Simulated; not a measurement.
# HfO2: a test of stability by relaxation, part 2 of 2

This session takes HfO2 and sets out to disturb the structure and relax it again and break the symmetry and see whether a relaxation comes back.

DFT r2SCAN, scalar-relativistic, plane waves, PAW. The steps go on from the part before.

### Step 8. Relaxation of the disturbed structure

The input, input.yaml:

```yaml
crystal:
  lattice:
    - [5.1134726394, -0.0536596172, -0.0316264576]
    - [-0.054386361, 5.1929106188, -0.0148872011]
    - [-0.890135503, -0.0059375113, 5.2691976979]
  atoms:
    - { symbol: Hf, position: [0.2797488964, 0.0379022251, 0.2073746808] }
    - { symbol: Hf, position: [0.720535786, 0.5437601516, 0.290093023] }
    - { symbol: Hf, position: [0.7252361312, 0.9572186267, 0.7959900547] }
    - { symbol: Hf, position: [0.2810097197, 0.4650471637, 0.7078238388] }
    - { symbol: O, position: [0.4444284371, 0.7634654056, 0.471767283] }
    - { symbol: O, position: [0.5511875714, 0.256175928, 0.0217674895] }
    - { symbol: O, position: [0.5463928166, 0.2382411307, 0.5223478836] }
    - { symbol: O, position: [0.45144669, 0.7424306072, 0.9772656948] }
    - { symbol: O, position: [0.0722748237, 0.3347300874, 0.345397362] }
    - { symbol: O, position: [0.9290902378, 0.8300305071, 0.1585790929] }
    - { symbol: O, position: [0.9374240661, 0.6681398638, 0.655422195] }
    - { symbol: O, position: [0.0612248241, 0.1628583032, 0.8461714017] }
basis:
  ecutwfc: 500
kpoints:
  mp_grid: { grid: [4, 4, 4] }
hamiltonian:
  xc: r2scan
scf:
  occupations: { method: gaussian, width: 0.05 }
output:
  forces: true
  stress: true
  eigenvalues: true
relax:
  adjacent_minimum: "off"
  f_tol: 0.01
  max_steps: 80
  cell: { stress_tol: 0.1 }
```

On the command line:

```console
> dft run input.yaml --threads 2 --pin off --max-ram 5120MiB --backend cpu --events-out ev --progress --plain --runs-dir out
```

The program printed:

```text
Warning: RAYON_NUM_THREADS=2 ignored (pool sized by the plan → 2); use --threads N
Engine: dft, aarch64-unknown-linux-gnu
Pseudopotentials: kind: paw
Pseudopotential: Hf, paw, valence charge 26, recommended cutoff 500 eV (meta_gga), Hf.paw
Pseudopotential: O, paw, valence charge 6, recommended cutoff 500 eV (meta_gga), O.paw
Functional definition: r2SCAN
  parameter k0 = 0.174
  parameter k1 = 0.065
  parameter a1 = 4.9479
  exchange = r2scan_x(k0 = k0, k1 = k1, a1 = a1)
  correlation = r2scan_c
Crystal: 12 atoms, lattice volume = 139.755 Å³
Basis set: ecut = 500 eV, 3577 PW (Γ), exchange–correlation on 160×160×160 points (64 copies of the dense FFT grid, shifted against one another)
Bands: 92, of which v1, the nominal top of the filled ones, is band 76 counted from 1 (75 counted from 0)
Symmetry: 1 space group operations
Space group: P1 (ITA 1), of the structure as read, at distance tolerance 5.2e-5 Å
k-points: 36 of 64 (time reversal used)
Non-local potential: Hf, projectors of the file, l = 0: 3, l = 1: 2, l = 2: 2, l = 3: 3
Non-local potential: O, projectors of the file, l = 0: 2, l = 1: 2, l = 2: 1
PAW form: soft (Blöchl's): semilocal exchange-correlation on the pseudo side does not see the compensation charge
PAW frozen core: Hf, regenerated for the run's functional (the file was generated under x = pbe(κ = 0.804, μ = 0.2195149727645171), c = pbe(β = 0.06672455060314922))
PAW frozen core: O, regenerated for the run's functional (the file was generated under x = pbe(κ = 0.804, μ = 0.2195149727645171), c = pbe(β = 0.06672455060314922))
PAW one-centre angular grid: Hf, 974 points (default); XC on 160 Gauss nodes
PAW one-centre angular grid: O, 302 points (default); XC on 160 Gauss nodes
Initial density: superposition of atomic densities (neutral atoms: chi_scale 0, normalization atom), corrected by the library's trained network
Initial wavefunctions: pseudopotential atomic-orbital guess
Functional: x = r2scan, c = r2scan; τ floored in thin density (d = 2e-4 eV/Å³)
SCF iter   1: F=—  HF=-67505.338977 eV  |F-HF|=—  |Δ(HF+E_count)|=         —  Δρ=1.05e-2  dr2=1.24e-1  dr2_τ=8.13e-1  ethr=1.77e-3  ⟨swp⟩=6.0  Hψ=10445  notcnv=0  defer=47
preconditioner: auto → Resta (q_TF=auto, 2.767 Å⁻¹)  ε∞=4.9  [insulator: Δε(μ)=4.520 eV  Ē_g=19.191 eV  σ=0.050 eV  W_gap=1.00  n_scr=50 (ndim 8)  ℏωp=37.7 eV  f_vac=0.079  D(μ)=0.00/eV (n_scr^D=0)  ε∞_Penn≈4.9]
SCF iter   2: F=—  HF=-67505.533539 eV  |F-HF|=—  |Δ(HF+E_count)|=   1.95e-1  Δρ=5.55e-3  dr2=3.20e-2  dr2_τ=5.23e-3  ethr=8.16e-5  ⟨swp⟩=2.0  Hψ=6757  notcnv=0  defer=371
SCF iter   3: F=—  HF=-67505.531082 eV  |F-HF|=—  |Δ(HF+E_count)|=   2.46e-3  Δρ=3.43e-3  dr2=7.10e-3  dr2_τ=1.61e-3  ethr=2.11e-5  ⟨swp⟩=2.0  Hψ=4728  notcnv=0  defer=371
SCF iter   4: F=—  HF=-67505.531351 eV  |F-HF|=—  |Δ(HF+E_count)|=   2.69e-4  Δρ=8.46e-4  dr2=7.86e-4  dr2_τ=1.44e-4  ethr=4.67e-6  ⟨swp⟩=2.0  Hψ=4025  notcnv=0  defer=371
SCF iter   5: F=—  HF=-67505.531412 eV  |F-HF|=—  |Δ(HF+E_count)|=   6.16e-5  Δρ=1.93e-4  dr2=2.78e-5  dr2_τ=5.94e-6  ethr=5.17e-7  ⟨swp⟩=2.0  Hψ=5517  notcnv=0  defer=371
SCF iter   6: F=—  HF=-67505.531433 eV  |F-HF|=—  |Δ(HF+E_count)|=   2.10e-5  Δρ=8.57e-5  dr2=9.81e-6  dr2_τ=1.45e-6  ethr=1.83e-8  ⟨swp⟩=2.0  Hψ=5593  notcnv=0  defer=371
SCF iter   7: F=—  HF=-67505.531433 eV  |F-HF|=—  |Δ(HF+E_count)|=   7.51e-7  Δρ=1.87e-5  dr2=4.54e-7  dr2_τ=6.61e-8  ethr=6.45e-9  ⟨swp⟩=2.0  Hψ=5101  notcnv=0  defer=371
SCF iter   8: F=—  HF=-67505.531433 eV  |F-HF|=—  |Δ(HF+E_count)|=   1.08e-7  Δρ=8.44e-6  dr2=1.04e-7  dr2_τ=1.14e-8  ethr=6.58e-11  ⟨swp⟩=10.8  Hψ=15002  notcnv=0
SCF iter   9: F=-67505.531433 eV  HF=-67505.531433 eV  |F-HF|=3.65e-8  |Δ(HF+E_count)|=   1.33e-8  Δρ=3.52e-6  dr2=1.57e-8  dr2_τ=2.70e-9  ethr=6.58e-11  ⟨swp⟩=5.2  Hψ=12365  notcnv=0
SCF 1 converged in 9 iterations: F = -67505.531433 eV  dr2 = 1.57e-8
relax step   1: F+E_penalty+E_count = -67505.53143260 eV  Δ(F+E_penalty+E_count) = +0.000e0 eV  max|allowed force component| = 1.212e0 eV/Å  Δτ_max = 0.0000 Å  P = -1.756 GPa  Ω = 139.755 Å³  (9 SCF iters, dr2 threshold 1.00e-7 eV, accepted)
[... 15 lines left out ...]
relax step   2: F+E_penalty+E_count = -67505.62478022 eV  Δ(F+E_penalty+E_count) = -9.335e-2 eV  max|allowed force component| = 6.864e-1 eV/Å  Δτ_max = 0.0837 Å  P = +0.764 GPa  Ω = 138.157 Å³  energy of the carried Pulay correction = +8.096e-4 eV  (8 SCF iters, dr2 threshold 1.20e-6 eV, accepted)
[... 12 lines left out ...]
relax step   3: F+E_penalty+E_count = -67505.73449236 eV  Δ(F+E_penalty+E_count) = -1.097e-1 eV  max|allowed force component| = 6.159e-2 eV/Å  Δτ_max = 0.0599 Å  P = -0.141 GPa  Ω = 138.239 Å³  energy of the carried Pulay correction = +7.679e-4 eV  (7 SCF iters, dr2 threshold 1.20e-6 eV, accepted)
[... 12 lines left out ...]
relax step   4: F+E_penalty+E_count = -67505.73709405 eV  Δ(F+E_penalty+E_count) = -2.602e-3 eV  max|allowed force component| = 1.286e-2 eV/Å  Δτ_max = 0.0228 Å  P = +0.096 GPa  Ω = 138.270 Å³  energy of the carried Pulay correction = +7.523e-4 eV  (7 SCF iters, dr2 threshold 4.40e-7 eV, accepted)
[... 11 lines left out ...]
relax step   5: F+E_penalty+E_count = -67505.73726868 eV  Δ(F+E_penalty+E_count) = -1.746e-4 eV  max|allowed force component| = 4.067e-3 eV/Å  Δτ_max = 0.0096 Å  P = +0.039 GPa  Ω = 138.350 Å³  energy of the carried Pulay correction = +7.113e-4 eV  (7 SCF iters, dr2 threshold 6.77e-8 eV, accepted)
[... 9 lines left out ...]
relax step   6: F+E_penalty+E_count = -67505.73646716 eV  Δ(F+E_penalty+E_count) = +8.015e-4 eV  max|allowed force component| = 4.007e-3 eV/Å  Δτ_max = 0.0000 Å  P = +0.045 GPa  Ω = 138.350 Å³  stress off target by 6.97e-2 GPa  SCF on the basis re-selected at this cell (its energy is not comparable with the rows above)  (5 SCF iters)
basis re-selected at this cell: Δ(F+E_penalty+E_count) = +8.015e-4 eV, ΔP = +0.006 GPa vs the last step (what re-selecting the basis moved, of the pressure what is left beyond the Pulay correction that the steps carried, after the strain that the cell walked since its last selection, with what the two solves' SCF thresholds leave and, on support functions, any second-order correction that the steps lacked; it is no measure of the basis error at this ecutwfc). This SCF's stress stands 6.97e-2 GPa from its target on what of the cell is left free (relax.cell.stress_tol is 1.00e-1 GPa) and its largest allowed force component is 4.01e-3 eV/Å (relax.f_tol is 1.00e-2 eV/Å): within both
SCF converged after 5 iterations
Free energy (F): -67505.736467 eV
Harris-Foulkes:  -67505.736467 eV  (|F-HF|=1.46e-10)
Internal energy: -67505.736467 eV  (E = F + TS)
E sigma→0 (E₀):  -67505.736467 eV
Fermi energy:    16.064634 eV
--- Per-component energies (eV) ---
  E_band       = -102.162630
  E_kinetic    = 3099.785411
  E_local      = -24596.922269  (includes V_loc(G=0)·N_el)
  E_nonlocal   = -4608.741902
  E_hartree    = 11259.107711
  E_xc         = -1723.892253
  E_vxc        = -2021.393889  (∫ρ·V_xc dr)
  E_paw        = -29087.706015  (= ΣΔE_a)
  E_vpaw       = 5395.967821  (= ΣTr[D̂ρ^β])
  E_aug_tail   = 0.008394  (compensation charges beyond the density's cutoff)
  E_vtau       = 110.918438  (kinetic-family band-sum trace: ∫τ·v_τ [+ j·A + Jᵃ·Aᵃ] dr)
  E_ewald      = -21848.406104
  E_core_change = 1.030560  (= ΣΔE_core)
  E_smearing   = -0.000000  (= −TS)
  E_closure    = 0.000000  (closes the sum)
  Σ components = -67505.736467   (vs F -67505.736467, Δ=0.00e0)
--- Forces (eV/Å), atoms counted from 1 ---
  atom   1  Hf    -0.00209133     0.00400726    -0.00263600
  atom   2  Hf     0.00209261     0.00378999     0.00340578
  atom   3  Hf     0.00233834    -0.00385922     0.00275852
  atom   4  Hf    -0.00241872    -0.00317852    -0.00291427
  atom   5  O     -0.00136677     0.00145204    -0.00150261
  atom   6  O      0.00098954     0.00116447     0.00113164
  atom   7  O      0.00084952    -0.00147978     0.00023562
  atom   8  O     -0.00096820    -0.00087741    -0.00082775
  atom   9  O     -0.00293614    -0.00218960    -0.00106748
  atom  10  O      0.00385747    -0.00121313     0.00093252
  atom  11  O      0.00236982     0.00125895     0.00091435
  atom  12  O     -0.00271614     0.00112554    -0.00042967
  max |Σ_I F_I| component: 6.51e-7 eV/Å
--- Stress (GPa, compression-positive) ---
        0.057595      -0.003313       0.013094
       -0.003313       0.021992      -0.001482
        0.013090      -0.001482       0.055035
  P = ⅓ Tr σ = 0.0449 GPa (0.449 kbar)
--- Band table (eV; the first three rows and the last of 36) ---
  k-point 0: bands = ["-48.1567", "-48.1359", "-48.1326", "-48.1320", "-16.5893", "-16.5572", "-16.5342", "-16.3306", "-16.2571", "-16.2135", "-16.1899", "-16.1508", "-16.1191", "-16.1180", "-16.0620", "-16.0096", "-5.3275", "-4.0348", "-3.8700", "-3.8614", "-3.3471", "-3.3327", "-3.1966", "-3.1010", "3.4746", "3.4861", "3.4889", "3.4891", "3.4958", "3.4981", "3.5087", "3.5089", "3.5114", "3.5140", "3.5163", "3.5197", "3.5200", "3.5204", "3.5250", "3.5269", "3.5331", "3.5336", "3.5379", "3.5401", "3.5402", "3.5496", "3.5507", "3.5604", "3.5644", "3.5813", "3.5902", "3.6183", "8.2593", "8.3445", "8.8878", "9.0513", "9.1396", "9.5146", "10.3076", "10.5803", "10.7454", "10.9482", "10.9815", "11.1622", "11.6866", "11.8249", "11.8532", "11.8955", "12.0824", "12.5979", "12.6245", "12.7470", "13.2132", "13.2496", "13.5639", "13.7679", "18.8059", "19.4263", "19.4948", "19.8438", "20.0222", "20.2217", "20.6441", "20.6958", "20.8487", "21.0347", "21.5936", "21.7559", "21.9785", "22.3336", "22.6916", "23.1840"]
[... 3 lines left out ...]
--- Relaxed structure (5 steps of the walk, 5 accepted, 1 SCFs on fresh bases) ---
  F+E_penalty+E_count = -67505.73646716 eV   max|allowed force component| = 4.007e-3 eV/Å   (the final SCF, on the basis selected at the relaxed cell)
  cell:  # Å, volume = 138.3503 Å³
    - [5.1127035629077975, 5.4613465860781904e-5, -0.005835115425725096]
    - [8.16241528986285e-5, 5.182797272818029, 4.222612175079632e-5]
    - [-0.8637157531576194, 2.7995442239310553e-5, 5.222124038328652]
  atoms:
    - { symbol: Hf, position: [0.27624241979425895, 0.041764968336702395, 0.2082453205974737] }
    - { symbol: Hf, position: [0.723744732302523, 0.5417671413972491, 0.2917491665143116] }
    - { symbol: Hf, position: [0.7237463329078901, 0.9582235799653676, 0.7917506910910884] }
    - { symbol: Hf, position: [0.2762574543158282, 0.45822055777167814, 0.7082513339875766] }
    - { symbol: O, position: [0.4478929529962392, 0.7577311807126901, 0.47867233671372006] }
    - { symbol: O, position: [0.5521090973357516, 0.2577208112871551, 0.02134127996369772] }
    - { symbol: O, position: [0.5521259887550942, 0.2422744270670374, 0.5213472329037694] }
    - { symbol: O, position: [0.4478788092714501, 0.7422582041667951, 0.978664638023276] }
    - { symbol: O, position: [0.07045267205504123, 0.334475268919909, 0.34346767623563823] }
    - { symbol: O, position: [0.9295421752754106, 0.8344655993163075, 0.1565259252044179] }
    - { symbol: O, position: [0.9295767212663681, 0.6655539172753937, 0.6565169526260497] }
    - { symbol: O, position: [0.07043064382414548, 0.16554434388371664, 0.8434674459389822] }
```

Wall time 5.6 min (2 threads of Arm Neoverse V2, shared host); peak memory 0.91 GiB.

Relaxation path:

| step | energy from step 1 (eV/cell) | largest force component (eV/Å) | pressure (GPa) | volume (Å³) |
| --- | --- | --- | --- | --- |
| 1 | 0.0000 | 1.2124 | -1.76 | 139.75 |
| 2 | -0.0933 | 0.6864 | 0.76 | 138.16 |
| 3 | -0.2031 | 0.0616 | -0.14 | 138.24 |
| 4 | -0.2057 | 0.0129 | 0.10 | 138.27 |
| 5 | -0.2058 | 0.0041 | 0.04 | 138.35 |
| 6 | -0.2050 | 0.0040 | 0.04 | 138.35 |

Step 1 is the start. Step 6 repeats the geometry before it on a plane-wave basis chosen anew for that cell, so its energy need not be comparable with the rows above.

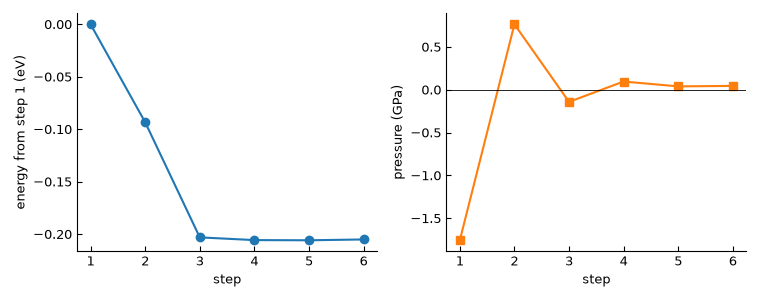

Energy and pressure along the relaxation.

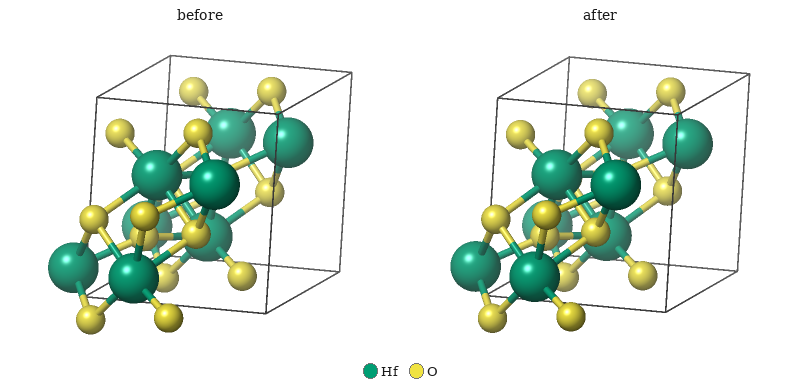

Before and after, at one scale.

|  | before | after | change |
| --- | --- | --- | --- |
| a (Å) | 5.114 | 5.113 | 0.0 % |
| b (Å) | 5.193 | 5.183 | -0.2 % |
| c (Å) | 5.344 | 5.293 | -1.0 % |
| α (°) | 90.13 | 90.00 | -0.1 % |
| β (°) | 99.94 | 99.46 | -0.5 % |
| γ (°) | 91.20 | 90.00 | -1.3 % |
| volume (Å³/atom) | 11.65 | 11.53 | -1.0 % |
| shortest distance (Å) | 1.982 | 2.042 | +3.0 % |
| space group (0.01 Å) | P1 | P2_1/c | changed |

### Step 9. What came out

The summary covers parts 1 to 2. Changes of volume or cell count from the first structure of part 1.

| quantity | value |
| --- | --- |
| cost of the disturbance (test of stability by relaxation, step 3) | 8.8 meV/atom |
| end of the relaxation, from the reference (test of stability by relaxation, step 3) | +4.7 meV/atom |
| final space group (test of stability by relaxation, step 3) | P-1 (tolerance 0.05 Å; reference P2_1/c) |
| cost of the disturbance (test of stability by relaxation, step 6) | 17.1 meV/atom |
| end of the relaxation, from the reference (test of stability by relaxation, step 6) | +0.0 meV/atom |
| final space group (test of stability by relaxation, step 6) | P2_1/c (tolerance 0.05 Å; reference P2_1/c) |
| volume change (test of stability by relaxation, step 6) | -0.05 % |

**Reading.** Test of stability by relaxation, step 3: it ends 4.7 meV/atom above the reference, since the strained cell was held fixed. Test of stability by relaxation, step 6: it comes back to the reference (within 1.5 meV/atom), so the structure resists this disturbance. Spin-orbit coupling is left out, which matters for the bands of Hf.
